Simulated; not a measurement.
# CaAl4O: what a guessed cell relaxes into, part 3 of 3

Where does this trial cell of CaAl4O go when cell and atoms are let free?

DFT PBE, scalar-relativistic, plane waves, PAW. The steps go on from the part before.

## Step 6: Relaxation on the finer mesh

The end of the coarse run is made exact in the group found at a tolerance of 0.06 Å and reduced to its primitive cell.

Input file input.yaml:

```yaml
crystal:
  lattice:
    - [0.0, 3.853892163, 3.853892163]
    - [3.853892163, 0.0, 3.853892163]
    - [3.853892163, 3.853892163, 0.0]
  atoms:
    - { symbol: Ca, position: [0.0, 0.0, 0.0] }
    - { symbol: Al, position: [0.3743009946, 0.3743009946, 0.8770970163] }
    - { symbol: Al, position: [0.3743009946, 0.3743009946, 0.3743009946] }
    - { symbol: Al, position: [0.3743009946, 0.8770970163, 0.3743009946] }
    - { symbol: Al, position: [0.8770970163, 0.3743009946, 0.3743009946] }
    - { symbol: O, position: [0.75, 0.75, 0.75] }
basis:
  ecutwfc: 420
kpoints:
  mp_grid: { grid: [8, 8, 8] }
hamiltonian:
  xc: pbe
scf:
  occupations: { method: gaussian, width: 0.1 }
output:
  forces: true
  stress: true
  eigenvalues: true
  write_density: true
  write_potential: true
  elf: true
  volumetric_format: npy
relax:
  adjacent_minimum: "off"
  f_tol: 0.01
  max_steps: 80
  cell: { stress_tol: 0.05 }
```

Run with:

```sh
dft run input.yaml --threads 1 --pin off --max-ram 2560MiB --backend cpu --events-out ev --progress --plain --runs-dir out
```

Log:

```text
Warning: RAYON_NUM_THREADS=1 ignored (pool sized by the plan → 1); use --threads N
Engine: dft, x86_64-unknown-linux-gnu
Pseudopotentials: kind: paw
Pseudopotential: Ca, paw, valence charge 10, recommended cutoff 420 eV (normal), Ca.paw
Pseudopotential: Al, paw, valence charge 3, recommended cutoff 420 eV (normal), Al.paw
Pseudopotential: O, paw, valence charge 6, recommended cutoff 420 eV (normal), O.paw
Functional definition: PBE
  parameter kappa = 0.804
  parameter beta = 0.06672455060314922
  exchange = pbe_x(kappa = kappa, mu = beta*pi^2/3)
  correlation = pbe_c(beta = beta)
Crystal: 6 atoms, lattice volume = 114.480 Å³
Basis set: ecut = 420 eV, 2229 PW (Γ), exchange–correlation on 80×80×80 points (8 copies of the dense FFT grid, shifted against one another)
Bands: 20, of which v1, the nominal top of the filled ones, is band 14 counted from 1 (13 counted from 0)
Symmetry: 24 space group operations
Space group: F-43m (ITA 216), of the structure as read, at distance tolerance 4.9e-5 Å
k-points: 29 of 512 (time reversal used)
Non-local potential: Ca, projectors of the file, l = 0: 3, l = 1: 2, l = 2: 2
Non-local potential: Al, projectors of the file, l = 0: 2, l = 1: 2, l = 2: 1
Non-local potential: O, projectors of the file, l = 0: 2, l = 1: 2, l = 2: 1
PAW form: soft (Blöchl's): semilocal exchange-correlation on the pseudo side does not see the compensation charge
PAW one-centre angular grid: Ca, 110 points (default); XC on 64 Gauss nodes
PAW one-centre angular grid: Al, 110 points (default); XC on 64 Gauss nodes
PAW one-centre angular grid: O, 110 points (default); XC on 64 Gauss nodes
Initial density: superposition of atomic densities (neutral atoms: chi_scale 0, normalization atom), corrected by the library's trained network
Initial wavefunctions: pseudopotential atomic-orbital guess
Functional: x = pbe(κ = 0.804, μ = 0.2195149727645171), c = pbe(β = 0.06672455060314922)
SCF iter   1: F=—  HF=-4531.175560 eV  |F-HF|=—  |Δ(HF+E_count)|=         —  Δρ=4.39e-3  dr2=4.19e-2  ethr=1.77e-3  ⟨swp⟩=7.7  Hψ=3542  notcnv=0
preconditioner: auto → Kerker (q_TF=auto, 2.158 Å⁻¹)  [metal: Δε(μ)=0.033 eV  Ē_g=5.211 eV  σ=0.100 eV  W_gap=0.18  n_scr=14 (ndim 8)  ℏωp=14.7 eV  f_vac=0.000  D(μ)=4.68/eV (n_scr^D=50)]
SCF iter   2: F=—  HF=-4531.173985 eV  |F-HF|=—  |Δ(HF+E_count)|=   1.58e-3  Δρ=1.71e-3  dr2=6.96e-3  ethr=1.50e-4  ⟨swp⟩=1.0  Hψ=812  notcnv=0
SCF iter   3: F=—  HF=-4531.173301 eV  |F-HF|=—  |Δ(HF+E_count)|=   6.84e-4  Δρ=4.34e-4  dr2=4.22e-4  ethr=2.49e-5  ⟨swp⟩=1.3  Hψ=621  notcnv=0
SCF iter   4: F=—  HF=-4531.173278 eV  |F-HF|=—  |Δ(HF+E_count)|=   2.29e-5  Δρ=9.35e-5  dr2=1.52e-5  ethr=1.51e-6  ⟨swp⟩=2.6  Hψ=783  notcnv=0
SCF iter   5: F=—  HF=-4531.173247 eV  |F-HF|=—  |Δ(HF+E_count)|=   3.05e-5  Δρ=1.18e-5  dr2=2.54e-7  ethr=5.42e-8  ⟨swp⟩=2.0  Hψ=779  notcnv=0
SCF iter   6: F=-4531.173247 eV  HF=-4531.173247 eV  |F-HF|=1.96e-8  |Δ(HF+E_count)|=   2.75e-8  Δρ=5.72e-6  dr2=4.25e-8  ethr=3.57e-10  ⟨swp⟩=12.4  Hψ=4348  notcnv=0
SCF 1 converged in 6 iterations: F = -4531.173247 eV  dr2 = 4.25e-8
relax step   1: F+E_penalty+E_count = -4531.17324706 eV  Δ(F+E_penalty+E_count) = +0.000e0 eV  max|allowed force component| = 1.114e-3 eV/Å  Δτ_max = 0.0000 Å  P = +0.277 GPa  Ω = 114.480 Å³  (6 SCF iters, dr2 threshold 1.00e-7 eV, accepted)
Crystal: 6 atoms, lattice volume = 115.104 Å³
Initial density: handed on by an earlier stage of this run
Initial wavefunctions: those handed on with the density
iter 1 solved again at ethr=1.89e-5 eV; its pass at ethr=3.10e-3 eV (dr2=5.30e-3 eV) is discarded
SCF iter   1: F=—  HF=-4531.173681 eV  |F-HF|=—  |Δ(HF+E_count)|=         —  Δρ=1.63e-3  dr2=5.41e-3  ethr=1.89e-5  ⟨swp⟩=1.0  Hψ=3119  notcnv=0
preconditioner: auto → Kerker (q_TF=auto, 2.156 Å⁻¹)  [metal: Δε(μ)=0.014 eV  Ē_g=5.177 eV  σ=0.100 eV  W_gap=0.08  n_scr=14 (ndim 8)  ℏωp=14.7 eV  f_vac=0.000  D(μ)=4.77/eV (n_scr^D=50)]
SCF iter   2: F=—  HF=-4531.173278 eV  |F-HF|=—  |Δ(HF+E_count)|=   4.03e-4  Δρ=6.69e-4  dr2=1.12e-3  ethr=1.89e-5  ⟨swp⟩=1.0  Hψ=580  notcnv=0
SCF iter   3: F=—  HF=-4531.173158 eV  |F-HF|=—  |Δ(HF+E_count)|=   1.20e-4  Δρ=8.06e-5  dr2=1.63e-5  ethr=3.99e-6  ⟨swp⟩=1.0  Hψ=580  notcnv=0
SCF iter   4: F=—  HF=-4531.173125 eV  |F-HF|=—  |Δ(HF+E_count)|=   3.29e-5  Δρ=2.32e-5  dr2=7.74e-7  ethr=5.80e-8  ⟨swp⟩=2.0  Hψ=878  notcnv=0
iter 5 did not close the SCF: its close was put off for the readings that it lacked (scf_convergence_deferred on its scf_iter line)
SCF iter   5: F=-4531.173125 eV  HF=-4531.173125 eV  |F-HF|=2.19e-9  |Δ(HF+E_count)|=   2.80e-8  Δρ=4.01e-6  dr2=2.05e-8  ethr=2.76e-9  ⟨swp⟩=2.2  Hψ=857  notcnv=0
SCF iter   6: F=-4531.173125 eV  HF=-4531.173125 eV  |F-HF|=3.40e-10  |Δ(HF+E_count)|=   1.04e-9  Δρ=7.61e-7  dr2=8.56e-10  ethr=7.32e-11  ⟨swp⟩=5.0  Hψ=3160  notcnv=0
SCF 2 converged in 6 iterations: F = -4531.173125 eV  dr2 = 8.56e-10
relax step   2: F+E_penalty+E_count = -4531.17312520 eV  Δ(F+E_penalty+E_count) = +1.219e-4 eV  max|allowed force component| = 2.953e-3 eV/Å  Δτ_max = 0.0004 Å  P = -0.054 GPa  Ω = 115.104 Å³  energy of the carried Pulay correction = -5.502e-4 eV  (6 SCF iters, dr2 threshold 1.91e-7 eV, accepted)
Crystal: 6 atoms, lattice volume = 115.001 Å³
iter 1 solved again at ethr=5.01e-7 eV; its pass at ethr=3.10e-3 eV (dr2=1.40e-4 eV) is discarded
SCF iter   1: F=—  HF=-4531.173279 eV  |F-HF|=—  |Δ(HF+E_count)|=         —  Δρ=2.67e-4  dr2=1.42e-4  ethr=5.01e-7  ⟨swp⟩=1.0  Hψ=3080  notcnv=0
preconditioner: auto → Kerker (q_TF=auto, 2.156 Å⁻¹)  [metal: Δε(μ)=0.027 eV  Ē_g=5.172 eV  σ=0.100 eV  W_gap=0.15  n_scr=14 (ndim 8)  ℏωp=14.7 eV  f_vac=0.000  D(μ)=4.82/eV (n_scr^D=50)]
SCF iter   2: F=—  HF=-4531.173269 eV  |F-HF|=—  |Δ(HF+E_count)|=   1.04e-5  Δρ=1.10e-4  dr2=2.95e-5  ethr=5.01e-7  ⟨swp⟩=1.0  Hψ=580  notcnv=0
SCF iter   3: F=—  HF=-4531.173235 eV  |F-HF|=—  |Δ(HF+E_count)|=   3.38e-5  Δρ=1.26e-5  dr2=4.33e-7  ethr=1.05e-7  ⟨swp⟩=1.0  Hψ=580  notcnv=0
SCF iter   4: F=—  HF=-4531.173236 eV  |F-HF|=—  |Δ(HF+E_count)|=   1.08e-6  Δρ=3.84e-6  dr2=2.04e-8  ethr=1.55e-9  ⟨swp⟩=2.6  Hψ=844  notcnv=0
iter 5 did not close the SCF: its close was put off for the readings that it lacked (scf_convergence_deferred on its scf_iter line)
SCF iter   5: F=-4531.173236 eV  HF=-4531.173236 eV  |F-HF|=5.55e-11  |Δ(HF+E_count)|=  4.45e-10  Δρ=6.72e-7  dr2=5.92e-10  ethr=7.30e-11  ⟨swp⟩=2.5  Hψ=893  notcnv=0
SCF iter   6: F=-4531.173236 eV  HF=-4531.173236 eV  |F-HF|=9.09e-13  |Δ(HF+E_count)|=  3.37e-11  Δρ=1.10e-7  dr2=1.58e-11  ethr=2.12e-12  ⟨swp⟩=4.0  Hψ=2878  notcnv=0
SCF 3 converged in 6 iterations: F = -4531.173236 eV  dr2 = 1.58e-11
relax step   3: F+E_penalty+E_count = -4531.17323609 eV  Δ(F+E_penalty+E_count) = -1.109e-4 eV  max|allowed force component| = 4.255e-4 eV/Å  Δτ_max = 0.0003 Å  P = -0.000 GPa  Ω = 115.001 Å³  energy of the carried Pulay correction = -4.596e-4 eV  (6 SCF iters, accepted)
Initial wavefunctions: pseudopotential atomic-orbital guess (no wavefunctions were taken with the density)
iter 1 solved again at ethr=3.19e-6 eV; its pass at ethr=3.10e-3 eV (dr2=8.93e-4 eV) is discarded
SCF iter   1: F=—  HF=-4531.173681 eV  |F-HF|=—  |Δ(HF+E_count)|=         —  Δρ=3.43e-5  dr2=1.01e-7  ethr=3.19e-6  ⟨swp⟩=2.8  Hψ=4751  notcnv=0
eigensolver tolerance schedule: the retry pair's looser diagonalisation over-reported the residual by 8818.37 of it (diagonalisation noise at an unbounded share of the residual, at the tolerance the schedule requests for it); recorded, not acted on — ethr = c·dr2/N_el stays at c = 1.0e-1
preconditioner: auto → Kerker (q_TF=auto, 2.156 Å⁻¹)  [metal: Δε(μ)=0.026 eV  Ē_g=5.173 eV  σ=0.100 eV  W_gap=0.14  n_scr=14 (ndim 8)  ℏωp=14.7 eV  f_vac=0.000  D(μ)=4.81/eV (n_scr^D=50)]
SCF iter   2: F=—  HF=-4531.173656 eV  |F-HF|=—  |Δ(HF+E_count)|=   2.45e-5  Δρ=1.69e-5  dr2=1.32e-8  ethr=3.62e-10  ⟨swp⟩=2.8  Hψ=1283  notcnv=0
SCF iter   3: F=—  HF=-4531.173658 eV  |F-HF|=—  |Δ(HF+E_count)|=   2.02e-6  Δρ=2.20e-6  dr2=3.99e-10  ethr=4.73e-11  ⟨swp⟩=2.0  Hψ=878  notcnv=0
iter 4 did not close the SCF: its close was put off for the readings that it lacked (scf_convergence_deferred on its scf_iter line)
SCF iter   4: F=-4531.173658 eV  HF=-4531.173658 eV  |F-HF|=1.82e-12  |Δ(HF+E_count)|=   3.23e-8  Δρ=1.04e-7  dr2=8.48e-12  ethr=1.42e-12  ⟨swp⟩=2.0  Hψ=879  notcnv=0
iter 5 did not close the SCF: its close was put off for the readings that it lacked (scf_convergence_deferred on its scf_iter line)
SCF iter   5: F=-4531.173658 eV  HF=-4531.173658 eV  |F-HF|=9.09e-13  |Δ(HF+E_count)|=  4.55e-12  Δρ=1.97e-8  dr2=8.65e-13  ethr=1.00e-12  ⟨swp⟩=1.0  Hψ=580  notcnv=0
iter 6 did not close the SCF: its close was put off for the readings that it lacked (scf_convergence_deferred on its scf_iter line)
SCF iter   6: F=-4531.173658 eV  HF=-4531.173658 eV  |F-HF|=9.09e-13  |Δ(HF+E_count)|=  1.82e-12  Δρ=5.95e-9  dr2=8.42e-14  ethr=1.00e-12  ⟨swp⟩=1.0  Hψ=580  notcnv=0
iter 7 did not close the SCF: its close was put off for the readings that it lacked (scf_convergence_deferred on its scf_iter line)
SCF iter   7: F=-4531.173658 eV  HF=-4531.173658 eV  |F-HF|=0.00e0  |Δ(HF+E_count)|=  9.09e-13  Δρ=1.34e-9  dr2=1.41e-15  ethr=1.00e-12  ⟨swp⟩=1.0  Hψ=580  notcnv=0
SCF iter   8: F=-4531.173658 eV  HF=-4531.173658 eV  |F-HF|=9.09e-13  |Δ(HF+E_count)|=    0.00e0  Δρ=3.15e-10  dr2=1.60e-16  ethr=1.00e-12  ⟨swp⟩=2.2  Hψ=1761  notcnv=0
SCF 4 converged in 8 iterations: F = -4531.173658 eV  dr2 = 1.60e-16
relax step   4: F+E_penalty+E_count = -4531.17365814 eV  Δ(F+E_penalty+E_count) = -4.220e-4 eV  max|allowed force component| = 4.350e-4 eV/Å  Δτ_max = 0.0000 Å  P = +0.007 GPa  Ω = 115.001 Å³  stress off target by 6.77e-3 GPa  SCF on the basis re-selected at this cell (its energy is not comparable with the rows above)  (8 SCF iters)
basis re-selected at this cell: Δ(F+E_penalty+E_count) = -4.220e-4 eV, ΔP = +0.007 GPa vs the last step (what re-selecting the basis moved, of the pressure what is left beyond the Pulay correction that the steps carried, after the strain that the cell walked since its last selection, with what the two solves' SCF thresholds leave and, on support functions, any second-order correction that the steps lacked; it is no measure of the basis error at this ecutwfc). This SCF's stress stands 6.77e-3 GPa from its target on what of the cell is left free (relax.cell.stress_tol is 5.00e-2 GPa) and its largest allowed force component is 4.35e-4 eV/Å (relax.f_tol is 1.00e-2 eV/Å): within both
SCF converged after 8 iterations
Free energy (F): -4531.173658 eV
Harris-Foulkes:  -4531.173658 eV  (|F-HF|=9.09e-13)
Internal energy: -4531.149610 eV  (E = F + TS)
E sigma→0 (E₀):  -4531.161634 eV
Entropy (-TS):   -0.024048 eV (-4.008 meV/atom)
Fermi energy:    6.048318 eV
--- Per-component energies (eV) ---
  E_band       = -130.085164
  E_kinetic    = 532.935600
  E_local      = -1244.299952  (includes V_loc(G=0)·N_el)
  E_nonlocal   = 155.619244
  E_hartree    = 456.980108
  E_xc         = -365.554452
  E_vxc        = -375.109472  (∫ρ·V_xc dr)
  E_paw        = -2884.396379  (= ΣΔE_a)
  E_vpaw       = -113.193026  (= ΣTr[D̂ρ^β])
  E_aug_tail   = 0.002228  (compensation charges beyond the density's cutoff)
  E_ewald      = -1182.436005
  E_smearing   = -0.024048  (= −TS)
  E_closure    = 0.000000  (closes the sum)
  Σ components = -4531.173658   (vs F -4531.173658, Δ=0.00e0)
--- Forces (eV/Å), atoms counted from 1 ---
  atom   1  Ca     0.00000000    -0.00000000     0.00000000
  atom   2  Al    -0.00043499    -0.00043499     0.00043499
  atom   3  Al     0.00043499     0.00043499     0.00043499
  atom   4  Al    -0.00043499     0.00043499    -0.00043499
  atom   5  Al     0.00043499    -0.00043499    -0.00043499
  atom   6  O     -0.00000000     0.00000000    -0.00000000
  max |Σ_I F_I| component: 8.49e-17 eV/Å
--- Stress (GPa, compression-positive) ---
        0.006766      -0.000000      -0.000000
       -0.000000       0.006766      -0.000000
       -0.000000      -0.000000       0.006766
  P = ⅓ Tr σ = 0.0068 GPa (0.068 kbar)
--- Band table (eV; the first three rows and the last of 29) ---
  k-point 0: bands = ["-34.6436", "-15.6963", "-15.6963", "-15.6963", "-9.8190", "-2.6820", "2.2765", "3.3086", "3.3086", "3.3086", "4.4613", "4.4613", "4.4613", "5.5950", "5.5950", "5.5950", "5.9144", "5.9144", "8.5063", "11.1507"]
  k-point 1: bands = ["-34.6436", "-15.6974", "-15.6964", "-15.6964", "-9.8156", "-2.6077", "1.8349", "3.1668", "3.2403", "3.2403", "4.3694", "4.3694", "5.0437", "5.5041", "5.5041", "5.5652", "6.3741", "6.3741", "8.9071", "10.7549"]
  k-point 2: bands = ["-34.6436", "-15.7001", "-15.6967", "-15.6967", "-9.8073", "-2.3949", "0.9788", "3.0948", "3.0948", "3.1368", "4.1569", "4.1569", "5.0060", "5.6862", "5.6862", "6.6658", "7.1256", "7.1256", "9.6169", "10.1201"]
  k-point 28: bands = ["-34.6435", "-15.7014", "-15.7011", "-15.6988", "-9.7892", "-1.1008", "-0.9934", "1.4341", "2.5211", "3.7033", "4.3518", "5.4352", "5.7170", "5.7709", "6.3586", "6.8243", "7.8376", "9.1662", "9.6451", "9.9884"]
--- Relaxed structure (3 steps of the walk, 3 accepted, 1 SCFs on fresh bases) ---
  F+E_penalty+E_count = -4531.17365814 eV   max|allowed force component| = 4.350e-4 eV/Å   (the final SCF, on the basis selected at the relaxed cell)
  cell:  # Å, volume = 115.0013 Å³
    - [-1.0190744065791168e-34, 3.8597357528143843, 3.8597357528143843]
    - [3.8597357528143843, -4.768949762038218e-34, 3.8597357528143843]
    - [3.8597357528143843, 3.8597357528143843, 2.0198373199150176e-33]
  atoms:
    - { symbol: Ca, position: [3.516581830229352e-21, 2.344387886819517e-21, -3.5165818302290354e-21] }
    - { symbol: Al, position: [0.374289329395659, 0.374289329395659, 0.877132011813023] }
    - { symbol: Al, position: [0.374289329395659, 0.374289329395659, 0.374289329395659] }
    - { symbol: Al, position: [0.374289329395659, 0.877132011813023, 0.37428932939565895] }
    - { symbol: Al, position: [0.877132011813023, 0.374289329395659, 0.37428932939565895] }
    - { symbol: O, position: [0.75, 0.75, 0.75] }
```

It took 57 s on 1 thread of Intel Xeon at 2.50GHz (Skylake/Cascade Lake), shared host; peak memory 0.41 GiB.

Relaxation path:

| step | E - E(step 1) (eV/cell) | largest force component (eV/Å) | pressure (GPa) | volume (Å³) |
| --- | --- | --- | --- | --- |
| 1 | 0.0000 | 0.0011 | 0.28 | 114.48 |
| 2 | 0.0001 | 0.0030 | -0.05 | 115.10 |
| 3 | 0.0000 | 0.0004 | 0.00 | 115.00 |
| 4 | -0.0004 | 0.0004 | 0.01 | 115.00 |

Step 1 is the start. Step 4 repeats the geometry before it on a plane-wave basis chosen anew for that cell, so its energy need not be comparable with the rows above.

Lengths and angles in the start's conventional setting:

|  | before | after | change |
| --- | --- | --- | --- |
| a (Å) | 7.708 | 7.719 | +0.2 % |
| b (Å) | 7.708 | 7.719 | +0.2 % |
| c (Å) | 7.708 | 7.719 | +0.2 % |
| volume (Å³/atom) | 19.08 | 19.17 | +0.5 % |
| shortest distance (Å) | 2.710 | 2.714 | +0.1 % |
| space group (0.01 Å) | F-43m | F-43m | same |

The run keeps the 24 symmetry operations of the start, so it could not have lowered the symmetry.

Axes a, b and c in the maps are those of this run's conventional cell (a, b, c = 7.719, 7.719, 7.719 Å).

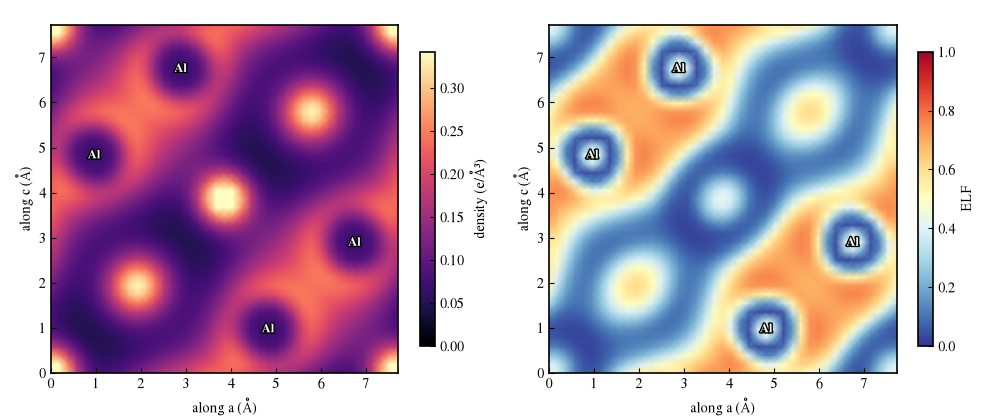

Density (left) and ELF (right) in a lattice plane of the grid's cell (edges 7.72 and 7.72 Å, at 0.126 of the third edge), which holds Al. Only atoms in the plane are labelled; the density scale stops at 0.34 e/Å³. Both are smooth fields of the valence electrons: close to the nuclei they are not physical.

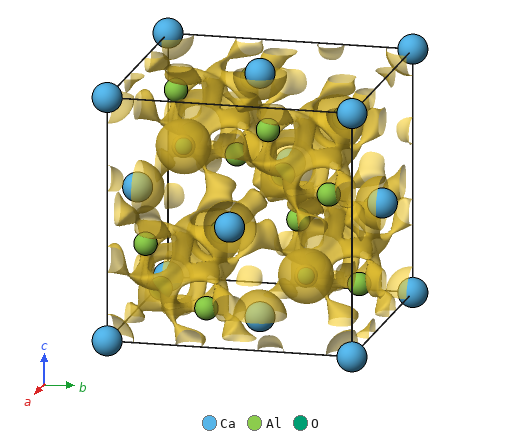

Surface of ELF = 0.72, drawn in one cell.

The highest ELF values outside the cores: 0.83 in the shell around O, 0.6 Å from O; 0.78 on the Al–Al line, 1.2 Å from Al; 0.76 beside Al, off the lines to its neighbours, 1.2 Å from Al.

## Step 7: Outcome

This closing draws on all 3 parts. Changes of volume or cell count from the first structure of part 1.

```
                                                              quantity                                                                      value
                                symmetry at the end (tolerance 0.05 Å)                                                space group F-43m (No. 216)
                                                     conventional cell  a = 7.719 Å, b = 7.719 Å, c = 7.719 Å, α = 90.00°, β = 90.00°, γ = 90.00°
                                                                volume                                                              19.17 Å³/atom
energy over the elements (uncorrected; H, N, O, F and Cl as molecules)                                                              +0.11 eV/atom
                                                       gap on the mesh                                                               none (metal)
```

The space group F-43m (No. 216) is kept, and the volume per atom grows by 28.0 % from the first guess. With a positive formation energy it can't be a ground state. No finished test with a distortion of lower symmetry is shown, so the end may be a saddle point. Some metallic runs here have no spin polarisation while others do; where cell and settings agree, the difference is what magnetism gains. Other magnetic orders were not searched.
